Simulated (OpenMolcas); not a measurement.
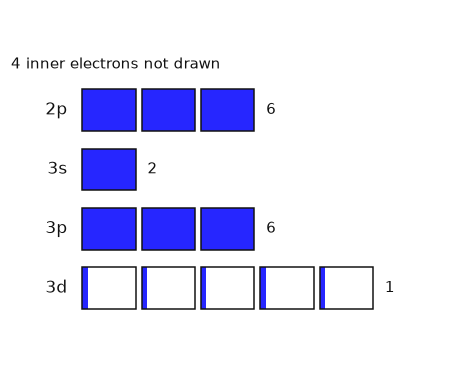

Fig. 1: The outer shells of the leading configuration of the lowest level: a box for each of the 2l + 1 orbitals, shaded by the share of the shell that is filled, with the electron count at the right.

Ti³⁺: multiconfigurational calculation

System: Ti³⁺, among 3 point charges of −3 e at 1.53 Å, trigonal planar (D3h), whose field is part of the energies.
Method: state-averaged CASSCF, active space 1 electron in the shell 3d, basis ANO-RCC-VDZP, DKH2 scalar Hamiltonian, spin-orbit coupling by RASSI with atomic mean-field integrals (OpenMolcas).

## Input file
```
&GATEWAY
Coord
1

Ti 0.0 0.0 0.0
Basis=ANO-RCC-VDZP
Group=NoSym
NoMove
AngMom=0.0 0.0 0.0
AMFI
XField
3 Angstrom 0
1.530000 0.000000 0.000000 -3.000000
-0.765000 1.325019 0.000000 -3.000000
-0.765000 -1.325019 0.000000 -3.000000
&SEWARD
&RASSCF
FileOrb=start.orb
Symmetry=1
Spin=2
nActEl=1 0 0
Inactive=9
Ras2=5
CIRoot=5 5 1
SDav=5
CIMx=300
Iter=120 100
PrWF=0.3
OrbListing=Nothing
MaxOrb=0
SupSym
1
10 10 11 12 13 14 23 24 25 26 27
>>> COPY $Project.JobIph JOB001
&RASSI
NrOfJobIphs=1 5
1 2 3 4 5
IphNames
JOB001
EJob
SpinOrbit
DIPRint=1.0
SOCoupling=1000.0
Subsets=2
Property=9
'ANGMOM' 1 'ANGMOM' 2 'ANGMOM' 3 'MLTPL  1' 1 'MLTPL  1' 2 'MLTPL  1' 3
'AMFI' 1 'AMFI' 2 'AMFI' 3
SOProperty=3
'ANGMOM' 1 'ANGMOM' 2 'ANGMOM' 3
```

The file start.orb holds starting orbitals from an earlier step. A driver script formed the levels outside the program, from RASSI's spin-orbit matrix and the active-space energies, averaged over the components of each term or state.

Run as:
```bash
OMP_NUM_THREADS=1 MOLCAS_MEM=1689 MOLCAS_PROJECT=a pymolcas a.inp > a.log  # once for each step of the input, in one work folder
```

## The program's output (extracts)
```
--- SEWARD ---
Basis set label: TI.ANO-RCC...5S4P2D1F.

      Electronic valence basis set:
      ------------------
      Associated Effective Charge  22.000000 au
      Associated Actual Charge     22.000000 au
      Nuclear Model: Point charge

      Shell  nPrim  nBasis  Cartesian Spherical Contaminant
         s      21       5        X
         p      15       4        X
         d      10       2                 X
         f       6       1                 X
                  Relativistic Douglas-Kroll-Hess integrals:
                    - DKH order of Hamiltonian: 2
                    - DKH order of Properties : 0
                  Atomic mean-field integrals
--- RASSCF ---
Wave function specifications:
      -----------------------------

      Number of closed shell electrons          18
      Number of electrons in active shells       1
      Max number of holes in RAS1 space          0
      Max nr of electrons in RAS3 space          0
      Number of inactive orbitals                9
      Number of active orbitals                  5
      Number of secondary orbitals              20
      Spin quantum number                      0.5
      State symmetry                             1
Orbital specifications:
      -----------------------

      Symmetry species                           1
                                                 a
      Frozen orbitals                            0
      Inactive orbitals                          9
      Active orbitals                            5
      RAS1 orbitals                              0
      RAS2 orbitals                              5
      RAS3 orbitals                              0
      Secondary orbitals                        20
      Deleted orbitals                           0
      Number of basis functions                 34
      Number of CSFs                             5
      Number of root(s) required                 5
      Iter CI   SX   CI       RASSCF       Energy    max ROT     max BLB   max BLB  Level Ln srch  Step   QN
          iter iter root      energy       change     param      element    value   shift minimum  type update
 Nr of preliminary CI iterations:   1
        1   1    7    0  -860.38693130    0.00E+00  -2.09E-01*   7  20 1 -3.09E-01*  0.23   0.00    SX    NO
        2   1    6    0  -860.46530430   -7.84E-02*  6.58E-02    9  22 1  7.38E-02*  0.29   0.00    SX    NO
        3   1    6    0  -860.46887119   -3.57E-03* -1.52E-02    7  20 1 -1.10E-02*  0.25   0.00    SX    NO
        4   1    5    0  -860.46906431   -1.93E-04* -2.30E-03    9  22 1  4.60E-03*  0.26   0.00    SX    NO
        5   1    5    0  -860.46907630   -1.20E-05*  1.06E-03    9  19 1 -9.07E-04*  0.26   1.21    QN   YES
        6   1    4    0  -860.46907729   -9.86E-07*  7.54E-05    9  19 1 -9.79E-05   0.26   0.99    QN   YES
        7   1    4    0  -860.46907730   -8.49E-09   2.54E-05    9  19 1 -2.08E-05   0.26   1.24    QN   YES
      Convergence after  7 iterations
        8   1    4    0  -860.46907730   -4.64E-10   2.54E-05    9  22 1 -1.36E-06   0.26   1.24    QN   YES
      Natural orbitals and occupation numbers for root  1
      sym 1:   0.000000  -0.000000  -0.000000   1.000000   0.000000
      Natural orbitals and occupation numbers for root  2
      sym 1:   0.000000   1.000000  -0.000000   0.000000  -0.000000
      Natural orbitals and occupation numbers for root  3
      sym 1:  -0.000000  -0.000000   1.000000   0.000000  -0.000000
::    RASSCF root number  1 Total energy:   -860.54985279
::    RASSCF root number  2 Total energy:   -860.54985279
::    RASSCF root number  3 Total energy:   -860.52945039
::    RASSCF root number  4 Total energy:   -860.35811527
::    RASSCF root number  5 Total energy:   -860.35811524
--- RASSI ---
SPIN-FREE ENERGIES:
  (Shifted by EMIN (a.u.) =       -860.5498527939)

 SF State       Relative EMIN(au)   Rel lowest level(eV)    D:o, cm**(-1)      L_eff

     1             0.0000000000        0.0000000000              0.0000         2.0
     2             0.0000000012        0.0000000325              0.0003         2.0
     3             0.0204024060        0.5551777493           4477.8105         2.0
     4             0.1917375285        5.2174439461          42081.5234         2.0
     5             0.1917375496        5.2174445213          42081.5280         2.0
     Dipole printing threshold changed to   1.00000000E+00

++ Dipole transition strengths (spin-free states):
   -----------------------------------------------
     for osc. strength at least  1.00000000E+00

  ( Max oscillator strength is only    3.2235270885343391E-049 )
--
Eigenvalues of complex Hamiltonian:
   -----------------------------------
  (Shifted by EMIN (a.u.) =       -860.5498527939)

 SO State       Relative EMIN(au)   Rel lowest level(eV)    D:o, cm**(-1)     J-value

     1            -0.0002536390        0.0000000000              0.0000         1.8
     2            -0.0002536390        0.0000000000              0.0000         1.8
     3             0.0002328342        0.0132376123            106.7685         1.9
     4             0.0002328342        0.0132376123            106.7685         1.9
     5             0.0204214090        0.5625967188           4537.6486         2.1
     6             0.0204214090        0.5625967188           4537.6486         2.1
     7             0.1910061397        5.2044437125          41976.6694         1.1
     8             0.1910061397        5.2044437125          41976.6694         1.1
     9             0.1924707414        5.2442975559          42298.1124         1.1
    10             0.1924707414        5.2442975559          42298.1124         1.1
Weights of the five most important spin-orbit-free states for each spin-orbit state.

 SO State  Total energy (au)           Spin-free states, spin, and weights
 -------------------------------------------------------------------------------------------------------
    1        -0.000254       1 0.5  0.4995    2 0.5  0.4995    3 0.5  0.0009    5 0.5  0.0000    4 0.5  0.0000
    2        -0.000254       1 0.5  0.4995    2 0.5  0.4995    3 0.5  0.0009    5 0.5  0.0000    4 0.5  0.0000
    3         0.000233       2 0.5  0.5000    1 0.5  0.5000    4 0.5  0.0000    5 0.5  0.0000    3 0.5  0.0000
    4         0.000233       2 0.5  0.5000    1 0.5  0.5000    4 0.5  0.0000    5 0.5  0.0000    3 0.5  0.0000
    5         0.020421       3 0.5  0.9991    2 0.5  0.0005    1 0.5  0.0005    4 0.5  0.0000    5 0.5  0.0000
    6         0.020421       3 0.5  0.9991    2 0.5  0.0005    1 0.5  0.0005    4 0.5  0.0000    5 0.5  0.0000
    7         0.191006       4 0.5  0.5000    5 0.5  0.5000    1 0.5  0.0000    2 0.5  0.0000    3 0.5  0.0000
    8         0.191006       4 0.5  0.5000    5 0.5  0.5000    1 0.5  0.0000    2 0.5  0.0000    3 0.5  0.0000
    9         0.192471       5 0.5  0.5000    4 0.5  0.5000    1 0.5  0.0000    2 0.5  0.0000    3 0.5  0.0000
   10         0.192471       5 0.5  0.5000    4 0.5  0.5000    1 0.5  0.0000    2 0.5  0.0000    3 0.5  0.0000
 -------------------------------------------------------------------------------------------------------
```

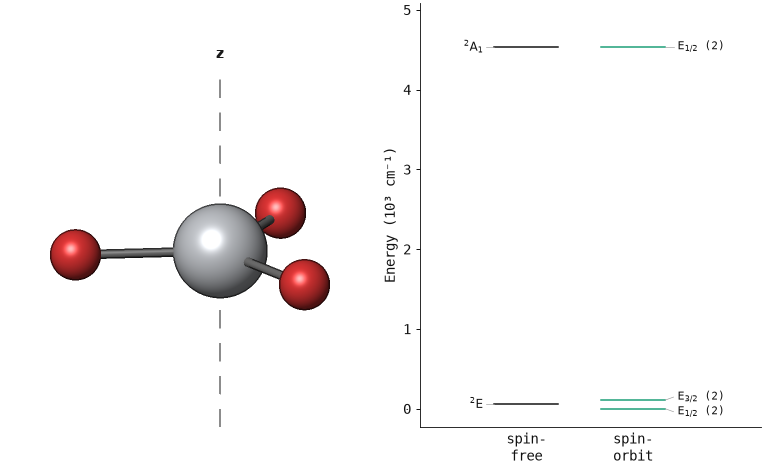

Fig. 2: Ti³⁺ (3d) among 3 point charges of −3 e at 1.53 Å, arranged as: trigonal planar (D3h), with its levels. Labels give the representation in O, Td, D4 or D3 as the site allows (double group for half-integer spin) where it could be assigned and, in brackets, the degeneracy; spin-free states, where drawn, share the zero of the spin-orbit levels. The ground level is E₁/₂, a Kramers doublet, 100 % from states of spin multiplicity 2. Its principal g values are all close to zero. The next level lies at 107 cm⁻¹ (E₃/₂). The lowest spin-free state is ²E, from the free-ion D term; of the same spin there follows at 4,480 cm⁻¹ (²A₁) above it.

## Summary

- outcome: converged
- energy of the lowest spin-free term: −860.54985 hartree
- energy of the lowest spin-orbit level: −860.55011 hartree
- largest spread among components of a term: 0.0 cm⁻¹
- hardware: 1 thread of AMD EPYC (Zen 5), 128 GiB of memory available, shared host
- wall time: 1 s
- peak memory: 0.35 GiB

## Remarks

Limits: point charges lack covalency, field too small at true ligand charges.
